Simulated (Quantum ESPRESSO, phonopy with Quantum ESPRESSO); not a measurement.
# MgS (Niningerite): two roads to the force constants

Wanted: force constants of MgS (Niningerite) by two methods.

Method: DFT LDA, scalar-relativistic, plane waves, PseudoDojo norm-conserving pseudopotentials, in Quantum ESPRESSO 7.5.

### 1. The structure

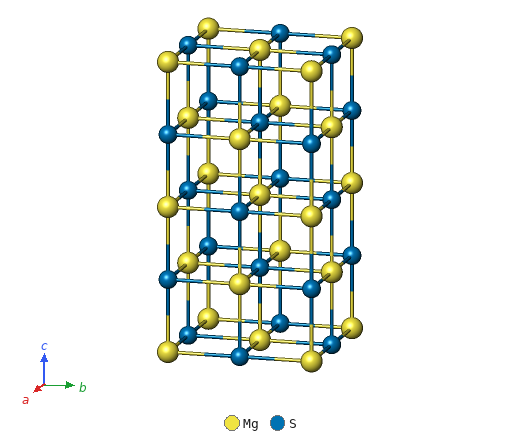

Start, viewed slightly off an axis; magnesium yellow, sulfur blue. 1×1×2 cells are drawn. This picture shows the conventional cell, with its axes. Some periodic images of atoms are drawn too.

### 2. A first look

Before anything dear is run, a loose run with smearing shows whether this is a metal and how far the cell is from rest.

File probe.in:

```
 &control
    calculation='scf',
    prefix='x',
    outdir='./tmp',
    pseudo_dir='./pseudo',
    tprnfor=.true.,
    tstress=.true.,
    verbosity='high',
 /
 &system
    ibrav=0,
    nat=2,
    ntyp=2,
    ecutwfc=84.0,
    occupations='smearing',
    smearing='gaussian',
    degauss=0.01,
 /
 &electrons
    conv_thr=1.0d-07,
    mixing_beta=0.7,
    electron_maxstep=100,
 /
ATOMIC_SPECIES
 Mg     24.3050  Mg.upf
 S      32.0600  S.upf
CELL_PARAMETERS angstrom
    -2.601650000    0.000000000    2.601650000
     0.000000000    2.601650000    2.601650000
    -2.601650000    2.601650000    0.000000000
ATOMIC_POSITIONS crystal
 Mg     0.000000000   0.000000000   0.000000000
 S      0.500000000   0.500000000   0.500000000
K_POINTS automatic
 6 6 6 0 0 0
```

Run with:

```sh
$ OMP_NUM_THREADS=1 mpirun -n 2 pw.x -nk 2 -in probe.in > probe.out
```

The log of the run:

```text
[banners, grids, parts of the stress and lines that vanish by symmetry left out]
Program PWSCF v.7.5
     Message from routine setup:
     using ibrav=0 with symmetry is DISCOURAGED, use correct ibrav instead
[...]
kinetic-energy cutoff     =      84.0000  Ry
     charge density cutoff     =     336.0000  Ry
     scf convergence threshold =      1.0E-07
[...]
Exchange-correlation= SLA  PW   NOGX NOGC
                           (   1   4   0   0   0   0   0)
[...]
48 Sym. Ops., with inversion, found
[...]
(     0          1          0      )
                  (     0          0          1      )
[...]
(  0.0000000  1.0000000  0.0000000 )
                  ( -0.0000000 -0.0000000  1.0000000 )
[...]
(     1          0         -1      )
                  (     0          0         -1      )
[...]
( -0.0000000 -1.0000000 -0.0000000 )
[...]
(     0          1         -1      )
                  (     0          1          0      )
[...]
( -1.0000000  0.0000000  0.0000000 )
                  (  0.0000000  1.0000000 -0.0000000 )
[...]
number of k points=    16  Gaussian smearing, width (Ry)=  0.0100
[...]
End of self-consistent calculation
[...]
the Fermi energy is     7.9962 ev
!    total energy              =    -140.89756117 Ry
[...]
convergence has been achieved in   6 iterations
[...]
atom    1 type  1   force =    -0.00000000   -0.00000000   -0.00000000
     atom    2 type  2   force =     0.00000000    0.00000000    0.00000000
[...]
Total force =     0.000000     Total SCF correction =     0.000000
[...]
total   stress  (Ry/bohr**3)                   (kbar)     P=      -31.47
[...]
XML data file, charge density, pseudopotentials, collected wavefunctions

   JOB DONE.
```

It took 4.2 s on 2 MPI ranks of Intel Xeon Platinum 8375C at 2.90GHz (Ice Lake), shared host.

This step gave:

```
volume per atom   : 17.61 Å³
pressure          : -3.147 GPa
gap on the k-mesh : 2.559 eV
```

A gap of 2.6 eV opens on this mesh, so the crystal is taken as an insulator; the start stands at -3.1 GPa.

### 3. Relaxing the cell and atoms

The relaxation runs at a cutoff a fifth above that of the response, since stress converges more slowly with the basis than frequencies do. Forces and stress are brought to rest with tight thresholds.

File relax.in:

```
 &control
    calculation='vc-relax',
    prefix='x',
    outdir='./tmp',
    pseudo_dir='./pseudo',
    tprnfor=.true.,
    tstress=.true.,
    forc_conv_thr=2.0d-05,
    etot_conv_thr=1.0d-07,
    nstep=40,
 /
 &system
    ibrav=0,
    nat=2,
    ntyp=2,
    ecutwfc=101,
    occupations='fixed',
    nbnd=10,
 /
 &electrons
    conv_thr=1.0d-11,
    mixing_beta=0.7,
    electron_maxstep=100,
 /
 &ions
 /
 &cell
    press_conv_thr=0.2,
 /
ATOMIC_SPECIES
 Mg     24.3050  Mg.upf
 S      32.0600  S.upf
CELL_PARAMETERS angstrom
    -2.601650000    0.000000000    2.601650000
     0.000000000    2.601650000    2.601650000
    -2.601650000    2.601650000    0.000000000
ATOMIC_POSITIONS crystal
 Mg     0.000000000   0.000000000   0.000000000
 S      0.500000000   0.500000000   0.500000000
K_POINTS automatic
 6 6 6 0 0 0
```

Run with:

```sh
$ OMP_NUM_THREADS=1 mpirun -n 2 pw.x -nk 2 -in relax.in > relax.out
```

The log of the run:

```text
[banners, grids, parts of the stress and lines that vanish by symmetry left out]
[banner, memory and clock lines left out]
Program PWSCF v.7.5

[...]
kinetic-energy cutoff     =     101.0000  Ry
     charge density cutoff     =     404.0000  Ry
     scf convergence threshold =      1.0E-11
[...]
energy convergence thresh.=      1.0E-07
     force convergence thresh. =      2.0E-05
     press convergence thresh. =      2.0E-01
     Exchange-correlation= SLA  PW   NOGX NOGC
                           (   1   4   0   0   0   0   0)
[...]
48 Sym. Ops., with inversion, found
[...]
number of k points=    16
[...]
End of self-consistent calculation
[...]
highest occupied, lowest unoccupied level (ev):     6.1711    8.7305
!    total energy              =    -140.89759393 Ry
[...]
convergence has been achieved in  10 iterations
[...]
atom    1 type  1   force =    -0.00000000   -0.00000000   -0.00000000
     atom    2 type  2   force =    -0.00000000    0.00000000   -0.00000000
     Total force =     0.000000     Total SCF correction =     0.000000
[...]
total   stress  (Ry/bohr**3)                   (kbar)     P=      -31.42
[...]
number of bfgs steps    =   0
[...]
CELL_PARAMETERS (angstrom)
[...]
ATOMIC_POSITIONS (crystal)
Mg               0.0000000000       -0.0000000000        0.0000000000
S                0.5000000000        0.5000000000        0.5000000000
[...]
New effective cutoffs (rho, wfc):  407.35  102.08
[...]
End of self-consistent calculation
[...]
highest occupied, lowest unoccupied level (ev):     6.3580    8.9508
!    total energy              =    -140.89825535 Ry
[...]
convergence has been achieved in   6 iterations
[...]
atom    1 type  1   force =     0.00000000    0.00000000   -0.00000000
     atom    2 type  2   force =     0.00000000    0.00000000    0.00000000
     Total force =     0.000000     Total SCF correction =     0.000000
[...]
total   stress  (Ry/bohr**3)                   (kbar)     P=      -19.79
[...]
number of bfgs steps    =   1
[...]
CELL_PARAMETERS (angstrom)
[...]
ATOMIC_POSITIONS (crystal)
Mg              -0.0000000000        0.0000000000        0.0000000000
S                0.5000000000        0.5000000000        0.5000000000
[...]
New effective cutoffs (rho, wfc):  414.00  103.74
[...]
End of self-consistent calculation
[...]
highest occupied, lowest unoccupied level (ev):     6.6464    9.2891
!    total energy              =    -140.89865277 Ry
[...]
convergence has been achieved in   7 iterations
[...]
atom    1 type  1   force =     0.00000000    0.00000000   -0.00000000
     atom    2 type  2   force =     0.00000000   -0.00000000    0.00000000
     Total force =     0.000000     Total SCF correction =     0.000000
[...]
total   stress  (Ry/bohr**3)                   (kbar)     P=       -0.67
[...]
number of bfgs steps    =   2
[...]
CELL_PARAMETERS (angstrom)
[...]
ATOMIC_POSITIONS (crystal)
[...]
New effective cutoffs (rho, wfc):  414.23  103.80
[...]
End of self-consistent calculation
[...]
highest occupied, lowest unoccupied level (ev):     6.6565    9.3010
!    total energy              =    -140.89865319 Ry
[...]
convergence has been achieved in   6 iterations
[...]
atom    1 type  1   force =    -0.00000000   -0.00000000   -0.00000000
     atom    2 type  2   force =    -0.00000000    0.00000000   -0.00000000
     Total force =     0.000000     Total SCF correction =     0.000000
[...]
total   stress  (Ry/bohr**3)                   (kbar)     P=        0.03
[...]
number of bfgs steps    =   3
[...]
small trust_radius: resetting bfgs history
[...]
CELL_PARAMETERS (angstrom)
[...]
ATOMIC_POSITIONS (crystal)
[...]
New effective cutoffs (rho, wfc):  414.22  103.80
[...]
End of self-consistent calculation
[...]
highest occupied, lowest unoccupied level (ev):     6.6564    9.3008
!    total energy              =    -140.89865319 Ry
[...]
convergence has been achieved in   3 iterations
[...]
atom    1 type  1   force =     0.00000000   -0.00000000    0.00000000
     atom    2 type  2   force =     0.00000000    0.00000000   -0.00000000
     Total force =     0.000000     Total SCF correction =     0.000000
[...]
total   stress  (Ry/bohr**3)                   (kbar)     P=        0.02
[...]
bfgs converged in   5 scf cycles and   4 bfgs steps
[...]
End of BFGS Geometry Optimization
     Final enthalpy           =    -140.8986531910 Ry
     File ./tmp/x.bfgs deleted, as requested
[...]
CELL_PARAMETERS (angstrom)
[...]
ATOMIC_POSITIONS (crystal)
Mg              -0.0000000000        0.0000000000        0.0000000000
S                0.5000000000        0.5000000000        0.5000000000
[...]
Final scf calculation at the relaxed structure.
[...]
kinetic-energy cutoff     =     101.0000  Ry
     charge density cutoff     =     404.0000  Ry
     scf convergence threshold =      1.0E-13
[...]
press convergence thresh. =      2.0E-01
     Exchange-correlation= SLA  PW   NOGX NOGC
                           (   1   4   0   0   0   0   0)
[...]
48 Sym. Ops., with inversion, found
[...]
number of k points=    16
[...]
End of self-consistent calculation
[...]
highest occupied, lowest unoccupied level (ev):     6.6564    9.3008
!    total energy              =    -140.89865104 Ry
[...]
convergence has been achieved in  11 iterations
[...]
atom    1 type  1   force =     0.00000000    0.00000000    0.00000000
     atom    2 type  2   force =     0.00000000    0.00000000    0.00000000
     Total force =     0.000000     Total SCF correction =     0.000000
[...]
total   stress  (Ry/bohr**3)                   (kbar)     P=       -0.00
[...]
XML data file, charge density, pseudopotentials, collected wavefunctions
```

The job ended after 21 s (2 MPI ranks; 41 s of CPU time).

The steps of the relaxation:

```tsv
step	energy less that of the first step (eV)	largest force (eV/Å)	pressure (GPa)	volume (Å³)
1	0.0000	0.0000	-3.14	35.22
2	-0.0090	0.0000	-1.98	34.66
3	-0.0144	0.0000	-0.07	33.83
4	-0.0144	0.0000	0.00	33.80
5	-0.0144	0.0000	0.00	33.80
6	-0.0144	0.0000	0.00	33.80
```

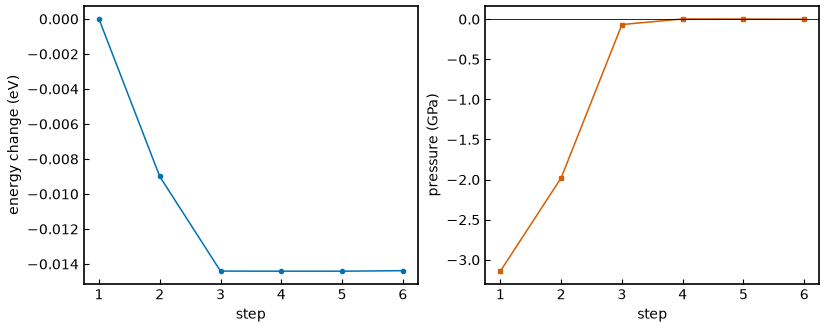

Energy and pressure along the relaxation.

```tsv
conventional cell, symmetrised	before	after	change
a (Å)	5.203	5.132	-1.4 %
b (Å)	5.203	5.132	-1.4 %
c (Å)	5.203	5.132	-1.4 %
volume (Å³/atom)	17.61	16.90	-4.0 %
```

The relaxed structure:

```
Mg S
1.0
    -2.56621    0.00000    2.56621
     0.00000    2.56621    2.56621
    -2.56621    2.56621    0.00000
Mg S
1 1
Direct
  0.00000 0.00000 0.00000
  0.50000 0.50000 0.50000
```

The last row of the table of steps is pw.x's closing run on a basis chosen anew for the final cell, so its energy can jump.

Numbers from this step:

```
volume per atom   : 16.90 Å³
pressure          : 0 GPa
gap on the k-mesh : 2.644 eV
```

The volume changes by -4.0 % from the cell with which this run began.

### 4. Self-consistent run for the response

Perturbation theory inherits every error of the wavefunctions, so the threshold is set near the limit of the arithmetic. With a gap, occupations are fixed, which also allows the response to an electric field.

File scf.in:

```
 &control
    calculation='scf',
    prefix='x',
    outdir='./tmp',
    pseudo_dir='./pseudo',
    tprnfor=.true.,
    tstress=.true.,
 /
 &system
    ibrav=0,
    nat=2,
    ntyp=2,
    ecutwfc=84.0,
    occupations='fixed',
    nbnd=10,
 /
 &electrons
    conv_thr=1.0d-12,
    mixing_beta=0.7,
    electron_maxstep=100,
 /
ATOMIC_SPECIES
 Mg     24.3050  Mg.upf
 S      32.0600  S.upf
CELL_PARAMETERS angstrom
    -2.566206450    0.000000000    2.566206450
     0.000000000    2.566206450    2.566206450
    -2.566206450    2.566206450    0.000000000
ATOMIC_POSITIONS crystal
 Mg     0.000000000   0.000000000   0.000000000
 S      0.500000000   0.500000000   0.500000000
K_POINTS automatic
 6 6 6 0 0 0
```

Run with:

```sh
$ OMP_NUM_THREADS=1 mpirun -n 2 pw.x -nk 2 -in scf.in > scf.out
```

The log of the run:

```text
[banners, grids, parts of the stress and lines that vanish by symmetry left out]
[banner, memory and clock lines left out]
Program PWSCF v.7.5

[...]
kinetic-energy cutoff     =      84.0000  Ry
     charge density cutoff     =     336.0000  Ry
     scf convergence threshold =      1.0E-12
[...]
Exchange-correlation= SLA  PW   NOGX NOGC
                           (   1   4   0   0   0   0   0)
[...]
48 Sym. Ops., with inversion, found
[...]
number of k points=    16
[...]
End of self-consistent calculation
[...]
highest occupied, lowest unoccupied level (ev):     6.6564    9.3009
!    total energy              =    -140.89861756 Ry
[...]
convergence has been achieved in  11 iterations
[...]
atom    1 type  1   force =    -0.00000000   -0.00000000    0.00000000
     atom    2 type  2   force =     0.00000000    0.00000000    0.00000000
     Total force =     0.000000     Total SCF correction =     0.000000
[...]
total   stress  (Ry/bohr**3)                   (kbar)     P=       -0.15
[...]
XML data file, charge density, pseudopotentials, collected wavefunctions
```

The job ended after 5.5 s (2 MPI ranks).

Numbers from this step:

- pressure: -0.015 GPa
- gap on the k-mesh: 2.645 eV

The cell stands at -0.015 GPa, close enough for phonons.

[end of part 1 of 4]

[Host names and launcher messages were left out of these logs when they were recorded.]

[Logs are printed without paths, hosts, clocks, repeated set-up lines and the standing remarks that a program may print on its own settings, such as how far it seeks lower states.]

[Hosts, paths, dates, database ids (printed as entryN), source tags and the programs' standing remarks are cut or masked in the printed files.]
